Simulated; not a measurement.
# C5H15AsSi: geometry relaxation (part 1 of 2)

- system: C5H15AsSi
- method: RKS PBE0-D4/def2-TZVP

The geometry: PBE-D4/def2-SVP start. Figures and captions count atoms from 1; the log counts them from 0 in places.

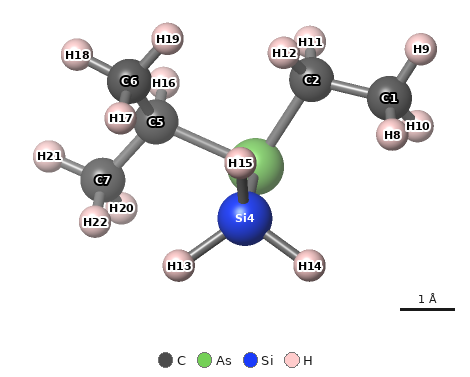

*The starting structure (ball-and-stick view, seen at a tilt; atoms are numbered from 1 in the order of the input).*

Bond lengths as drawn: As–C 2.01 to 2.03 Å, As–Si 2.39 Å, C–C 1.53 Å, C–H 1.11 Å and H–Si 1.51 Å.

### Input file
```yaml
crystal:
  periodic: [false, false, false]
  atoms:
    - {symbol: C, position_ang: [-0.865314, -2.651379, -1.431815]}
    - {symbol: C, position_ang: [-0.157114, -1.878092, -0.319296]}
    - {symbol: As, position_ang: [0.612253, -0.142655, -0.976935]}
    - {symbol: Si, position_ang: [-1.483613, 0.984817, -1.183396]}
    - {symbol: C, position_ang: [1.212784, 0.646600, 0.792916]}
    - {symbol: C, position_ang: [0.156575, 0.709213, 1.893969]}
    - {symbol: C, position_ang: [1.852705, 2.012016, 0.525154]}
    - {symbol: H, position_ang: [-1.756142, -2.105254, -1.809570]}
    - {symbol: H, position_ang: [-1.216939, -3.640917, -1.072096]}
    - {symbol: H, position_ang: [-0.196678, -2.828233, -2.300236]}
    - {symbol: H, position_ang: [0.710131, -2.452721, 0.071669]}
    - {symbol: H, position_ang: [-0.839861, -1.690802, 0.535080]}
    - {symbol: H, position_ang: [-1.280135, 2.473671, -1.049303]}
    - {symbol: H, position_ang: [-2.061332, 0.723751, -2.550879]}
    - {symbol: H, position_ang: [-2.504016, 0.545155, -0.159268]}
    - {symbol: H, position_ang: [2.011109, -0.067102, 1.098660]}
    - {symbol: H, position_ang: [-0.658213, 1.419133, 1.637697]}
    - {symbol: H, position_ang: [0.608036, 1.063940, 2.846618]}
    - {symbol: H, position_ang: [-0.307040, -0.276559, 2.097535]}
    - {symbol: H, position_ang: [2.642828, 1.955160, -0.250987]}
    - {symbol: H, position_ang: [2.313312, 2.419485, 1.450834]}
    - {symbol: H, position_ang: [1.097364, 2.750775, 0.182249]}
basis:
  gaussian: {orbitals: def2-TZVP}
hamiltonian: {xc: pbe0, dispersion: d4}
relax: {f_tol: 0.005, max_steps: 150}
```

Run as:
```bash
dft run in.yaml --threads 4 --pin off --events-out ev --progress --plain --max-ram 66560MiB --backend cuda --devices 0, --max-vram 37GiB
```

### What the program printed
```
Functional definition: PBE0
  name "PBE0"
  cite "Adamo & Barone, J. Chem. Phys. 110, 6158 (1999) doi:10.1063/1.478522"
  cite "Perdew, Burke & Ernzerhof, Phys. Rev. Lett. 77, 3865 (1996) doi:10.1103/PhysRevLett.77.3865"
  parent pbe
  parameter a = 0.25
  parameter kappa = 0.804
  parameter beta = 0.06672455060314922
  exchange = (1 - a)*pbe_x(kappa = kappa, mu = beta*pi^2/3) + a*exact_x
  correlation = pbe_c(beta = beta)
2251 factors; their error is unknown
mean field evaluation 1: about -74118.0177 eV, gradient 8.1e1 eV
mean field evaluation 2: about -74105.4421 eV, gradient 1.0e2 eV
mean field evaluation 4: about -74133.4149 eV, gradient 6.2e0 eV
mean field evaluation 8: about -74133.7461 eV, gradient 7.1e-1 eV
mean field evaluation 16: about -74133.7467 eV, gradient 5.2e-4 eV
mean field -74133.74669857 eV, -2724.3649415141 hartree, gradient 3.1e-5 eV, S^2 0.000000; 0 other end points of the search recorded, 0 dependent functions left out
the calculation of the forces begins
reference -74133.74674212 eV, -2724.3649431145 hartree; 46, 46 occupied and 284, 284 virtual orbitals, 2251 factors
relax step   1: F+E_penalty+E_count = -74134.27620131 eV  Δ(F+E_penalty+E_count) = +0.000e0 eV  max|allowed force component| = 4.849e-1 eV/Å  Δτ_max = 0.0000 Å  (31 SCF iters, accepted)
these checks for a lower state are left out or cut short: starts, cluster_reference, orbital_swaps, neighbouring_geometries, increment
2251 factors; their error is unknown
mean field -74133.82546052 eV, -2724.3678359624 hartree, gradient 1.3e-5 eV, S^2 0.000000; 0 other end points of the search recorded, 0 dependent functions left out
the calculation of the forces begins
reference -74133.82550364 eV, -2724.3678375470 hartree; 46, 46 occupied and 284, 284 virtual orbitals, 2251 factors
relax step   2: F+E_penalty+E_count = -74134.35966896 eV  Δ(F+E_penalty+E_count) = -8.347e-2 eV  max|allowed force component| = 1.441e-1 eV/Å  Δτ_max = 0.0374 Å  (32 SCF iters, accepted)
these checks for a lower state are left out or cut short: starts, cluster_reference, orbital_swaps, neighbouring_geometries, increment
2251 factors; their error is unknown
mean field evaluation 32: about -74133.8288 eV, gradient 1.2e-5 eV
mean field -74133.82880818 eV, -2724.3679589868 hartree, gradient 1.2e-5 eV, S^2 0.000000; 0 other end points of the search recorded, 0 dependent functions left out
the calculation of the forces begins
reference -74133.82885116 eV, -2724.3679605661 hartree; 46, 46 occupied and 284, 284 virtual orbitals, 2251 factors
relax step   3: F+E_penalty+E_count = -74134.36445638 eV  Δ(F+E_penalty+E_count) = -4.787e-3 eV  max|allowed force component| = 1.084e-1 eV/Å  Δτ_max = 0.0366 Å  (32 SCF iters, accepted)
these checks for a lower state are left out or cut short: starts, cluster_reference, orbital_swaps, neighbouring_geometries, increment
2251 factors; their error is unknown
mean field -74133.83225282 eV, -2724.3680855748 hartree, gradient 1.2e-5 eV, S^2 0.000000; 0 other end points of the search recorded, 0 dependent functions left out
the calculation of the forces begins
reference -74133.83229582 eV, -2724.3680871551 hartree; 46, 46 occupied and 284, 284 virtual orbitals, 2251 factors
relax step   4: F+E_penalty+E_count = -74134.36706687 eV  Δ(F+E_penalty+E_count) = -2.610e-3 eV  max|allowed force component| = 1.567e-2 eV/Å  Δτ_max = 0.0252 Å  (32 SCF iters, accepted)
these checks for a lower state are left out or cut short: starts, cluster_reference, orbital_swaps, neighbouring_geometries, increment
2251 factors; their error is unknown
mean field -74133.83252093 eV, -2724.3680954277 hartree, gradient 1.2e-5 eV, S^2 0.000000; 0 other end points of the search recorded, 0 dependent functions left out
the calculation of the forces begins
reference -74133.83256393 eV, -2724.3680970079 hartree; 46, 46 occupied and 284, 284 virtual orbitals, 2251 factors
relax step   5: F+E_penalty+E_count = -74134.36715555 eV  Δ(F+E_penalty+E_count) = -8.868e-5 eV  max|allowed force component| = 1.223e-2 eV/Å  Δτ_max = 0.0160 Å  (32 SCF iters, accepted)
these checks for a lower state are left out or cut short: starts, cluster_reference, orbital_swaps, neighbouring_geometries, increment
2251 factors; their error is unknown
mean field -74133.83265487 eV, -2724.3681003498 hartree, gradient 1.2e-5 eV, S^2 0.000000; 0 other end points of the search recorded, 0 dependent functions left out
the calculation of the forces begins
reference -74133.83269787 eV, -2724.3681019300 hartree; 46, 46 occupied and 284, 284 virtual orbitals, 2251 factors
relax step   6: F+E_penalty+E_count = -74134.36720210 eV  Δ(F+E_penalty+E_count) = -4.655e-5 eV  max|allowed force component| = 2.366e-3 eV/Å  Δτ_max = 0.0049 Å  (33 SCF iters, accepted)
these checks for a lower state are left out or cut short: starts, cluster_reference, orbital_swaps, neighbouring_geometries, increment
2251 factors; their error is unknown
mean field -74133.83278325 eV, -2724.3681050679 hartree, gradient 1.2e-5 eV, S^2 0.000000; 0 other end points of the search recorded, 0 dependent functions left out
the calculation of the forces begins
reference -74133.83282625 eV, -2724.3681066480 hartree; 46, 46 occupied and 284, 284 virtual orbitals, 2251 factors
relax step   7: F+E_penalty+E_count = -74134.36722102 eV  Δ(F+E_penalty+E_count) = -1.892e-5 eV  max|allowed force component| = 2.898e-3 eV/Å  Δτ_max = 0.0057 Å  (33 SCF iters, accepted)
these checks for a lower state are left out or cut short: starts, cluster_reference, orbital_swaps, neighbouring_geometries, increment
2251 factors; their error is unknown
mean field evaluation 64: about -74133.8323 eV, gradient 7.0e-1 eV
mean field -74133.83287267 eV, -2724.3681083541 hartree, gradient 1.2e-5 eV, S^2 0.000000; 0 other end points of the search recorded, 0 dependent functions left out
the calculation of the forces begins
reference -74133.83291567 eV, -2724.3681099341 hartree; 46, 46 occupied and 284, 284 virtual orbitals, 2251 factors
relax step   8: F+E_penalty+E_count = -74134.36723247 eV  Δ(F+E_penalty+E_count) = -1.144e-5 eV  max|allowed force component| = 2.731e-3 eV/Å  Δτ_max = 0.0064 Å  (33 SCF iters, accepted)
```

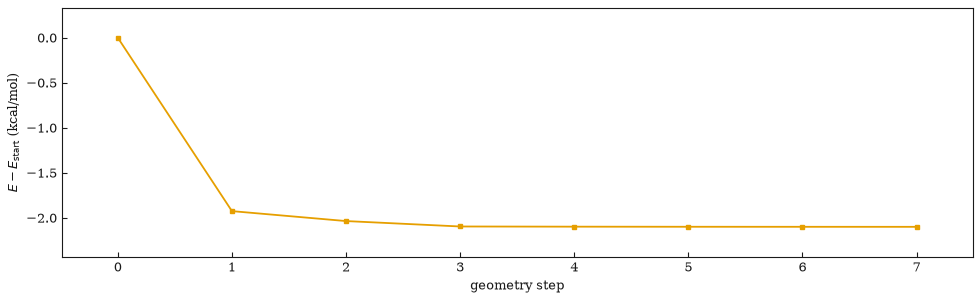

*Progress of the relaxation, step by step (the first geometry is step 0 here and step 1 in the log).*

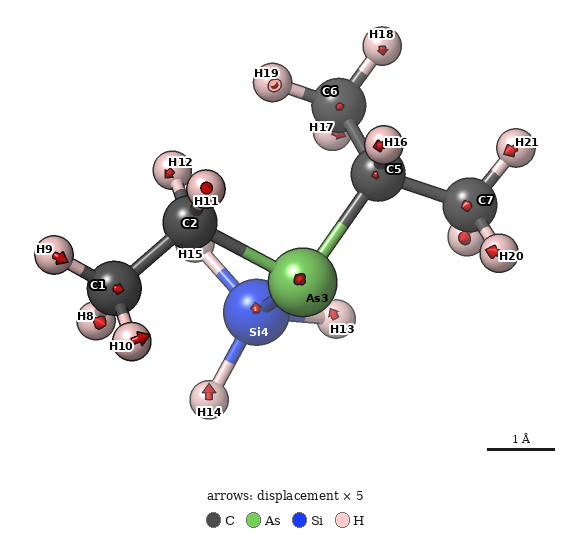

*The starting structure with the displacements as red arrows, magnified 5 times (ball-and-stick view, seen at an oblique angle). The two geometries are laid on each other by the best rigid fit.*

H10 moves most after the best rigid fit: 0.063 Å. By element the largest moves are H 0.063 Å, As 0.048 Å, C 0.036 Å, Si 0.035 Å. Among the contacts that change: As3–C5 2.029 → 1.999 Å, As3–Si4 2.389 → 2.362 Å, C2–As3 2.009 → 1.984 Å, Si4–H13 1.509 → 1.489 Å. The energy falls by 2.10 kcal/mol in 7 geometry steps. Largest force component: 0.48 eV/Å at the start, 0.0027 eV/Å at the end. (Atoms are counted from 1 in the order of the input.)

```
2251 factors; their error is unknown
mean field -74133.83287267 eV, -2724.3681083541 hartree, gradient 1.2e-5 eV, S^2 0.000000; 1 other end points of the search recorded, 0 dependent functions left out
the calculation of the forces begins
reference -74133.83291567 eV, -2724.3681099341 hartree; 46, 46 occupied and 284, 284 virtual orbitals, 2251 factors
Total energy: -74134.36727546 eV, -2724.3877472942 hartree
Atom 0 at    -0.832436    -2.638378    -1.437966 Å, force    -0.000320     0.000061     0.001231 eV/Å
Atom 1 at    -0.166019    -1.866386    -0.313287 Å, force     0.002730     0.001598     0.000024 eV/Å
Atom 2 at     0.572909    -0.139027    -0.950395 Å, force    -0.000426     0.001483     0.000043 eV/Å
Atom 3 at    -1.494754     0.985771    -1.149760 Å, force    -0.000233     0.001139    -0.000410 eV/Å
Atom 4 at     1.195855     0.633719     0.784284 Å, force    -0.000976    -0.002731    -0.000772 eV/Å
Atom 5 at     0.153472     0.727928     1.881512 Å, force    -0.000694     0.000312    -0.000124 eV/Å
Atom 6 at     1.848356     1.978901     0.510807 Å, force     0.000854    -0.000256     0.000212 eV/Å
Atom 7 at    -1.706234    -2.108156    -1.826431 Å, force    -0.000932    -0.000973    -0.001464 eV/Å
Atom 8 at    -1.172294    -3.619049    -1.094086 Å, force    -0.000770    -0.000298     0.000030 eV/Å
Atom 9 at    -0.147851    -2.797011    -2.274649 Å, force     0.000258     0.000317    -0.000928 eV/Å
Atom 10 at     0.686605    -2.423461     0.085098 Å, force    -0.000257    -0.001406     0.000272 eV/Å
Atom 11 at    -0.863198    -1.697378     0.509442 Å, force    -0.000194     0.000683     0.001066 eV/Å
Atom 12 at    -1.293370     2.455138    -1.017068 Å, force    -0.000044    -0.000997     0.000478 eV/Å
Atom 13 at    -2.065092     0.720220    -2.497920 Å, force    -0.000318    -0.000484    -0.000560 eV/Å
Atom 14 at    -2.496774     0.550688    -0.134735 Å, force     0.000720    -0.000521     0.000586 eV/Å
Atom 15 at     1.972298    -0.077122     1.090745 Å, force    -0.000079     0.000229     0.000008 eV/Å
Atom 16 at    -0.627426     1.450213     1.625788 Å, force     0.000455     0.000600    -0.000093 eV/Å
Atom 17 at     0.613447     1.067951     2.816174 Å, force    -0.000778     0.000334     0.000150 eV/Å
Atom 18 at    -0.329967    -0.229464     2.083433 Å, force     0.000694     0.000024    -0.000228 eV/Å
Atom 19 at     2.630144     1.904421    -0.248257 Å, force     0.000414     0.000303    -0.000090 eV/Å
Atom 20 at     2.299771     2.380262     1.423851 Å, force    -0.000106     0.000458     0.000197 eV/Å
Atom 21 at     1.113260     2.710221     0.162021 Å, force     0.000001     0.000125     0.000373 eV/Å
Dipole moment:     0.056424    -0.129288     0.266409 e Å
```

### Trajectory as extended XYZ (Å, eV, eV/Å), 8 frames, from step=1 to step=8
```
22
Properties=species:S:1:pos:R:3:forces:R:3 step=1 energy=-74134.27620
C    -0.8653   -2.6514   -1.4318   -0.1321  -0.1036  -0.2230
C    -0.1571   -1.8781   -0.3193    0.1042  -0.0897   0.2971
As    0.6123   -0.1427   -0.9769   -0.3423  -0.0274   0.4541
Si   -1.4836    0.9848   -1.1834   -0.0716   0.0882  -0.0388
C     1.2128    0.6466    0.7929    0.2218  -0.1959  -0.0034
C     0.1566    0.7092    1.8940   -0.1781   0.0394   0.1668
C     1.8527    2.0120    0.5252    0.0559   0.2210  -0.0324
H    -1.7561   -2.1053   -1.8096    0.4551  -0.2562   0.2066
H    -1.2169   -3.6409   -1.0721    0.1806   0.4777  -0.1541
H    -0.1967   -2.8282   -2.3002   -0.3157   0.1013   0.4537
H     0.7101   -2.4527    0.0717   -0.4445   0.2643  -0.2140
H    -0.8399   -1.6908    0.5351    0.3337  -0.0906  -0.4789
H    -1.2801    2.4737   -1.0493   -0.0533  -0.3282  -0.0199
H    -2.0613    0.7238   -2.5509    0.1331   0.0454   0.3023
H    -2.5040    0.5452   -0.1593    0.2442   0.0892  -0.2257
H     2.0111   -0.0671    1.0987   -0.3833   0.3582  -0.1322
H    -0.6582    1.4191    1.6377    0.4008  -0.3356   0.1018
H     0.6080    1.0639    2.8466   -0.1901  -0.1618  -0.4578
H    -0.3070   -0.2766    2.0975    0.2426   0.4849  -0.1186
H     2.6428    1.9552   -0.2510   -0.3891   0.0025   0.3785
H     2.3133    2.4195    1.4508   -0.2244  -0.2103  -0.4271
H     1.0974    2.7508    0.1822    0.3524  -0.3728   0.1650
```

The PBE0-D4/def2-TZVP relaxation behind this (22 atoms in its input) took 21 s of wall time on one NVIDIA H100 GPU, with 4 threads of AMD EPYC 7R13. The host and GPU were shared with other jobs. The program was a development build.
